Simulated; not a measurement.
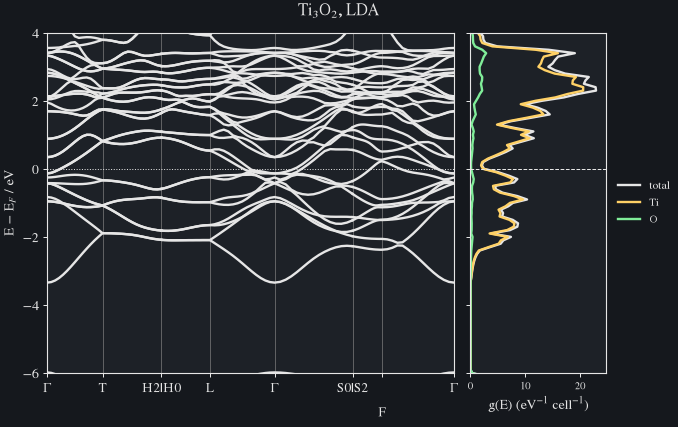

Band structure and density of states. Energies are counted from the Fermi level. The partial curves are projected on Löwdin-orthogonalised atomic shells.

Structure: Ti$_{3}$O$_{2}$, space group R-3c, 10 atoms in the cell.

DFT LDA, scalar-relativistic, plane waves, PAW, no spin polarisation, 12×12×12 k mesh, 420 eV cutoff, Gaussian smearing of 0.1 eV.

**Metal, semiconductor or insulator?**

A metal: 3 bands cross the Fermi level along this path.

**Which levels at T lie nearest to the Fermi level?**

At T the nearest levels lie 0.34 eV below and 0.82 eV above the Fermi level.

**By band count a gap could open at this filling. What closes it?**

The last band that the electron count would fill rises to 0.22 eV above the Fermi level at F, leaving holes there, and the next band dips to 0.16 eV below it between Γ and S0, holding electrons: an overlap of 0.38 eV.

**What is the density of states at the Fermi level?**

The density of states at the Fermi level isn't well fixed here: it changes fast, and within 0.3 eV it runs from 2.1 to 8.5 per eV and cell.

**On which lines of the path do bands cross the Fermi level?**

Bands cross the Fermi level on Γ–T, L–Γ, Γ–S0, S2–F and F–Γ, and not on T–H2 and H0–L.

The cell is at −14 GPa in this functional.

Timing: the LDA single point behind this (10 atoms in its input) took 10 min (wall time) on one thread of Intel Xeon at 2.5 GHz (Skylake/Cascade Lake), with a peak memory of 1.8 GiB. The command was `dft run input.yaml --threads 1 --pin off --max-ram 2560MiB --backend cpu --events-out ev --progress --plain --runs-dir out`. The host was shared, and the program was a development build.
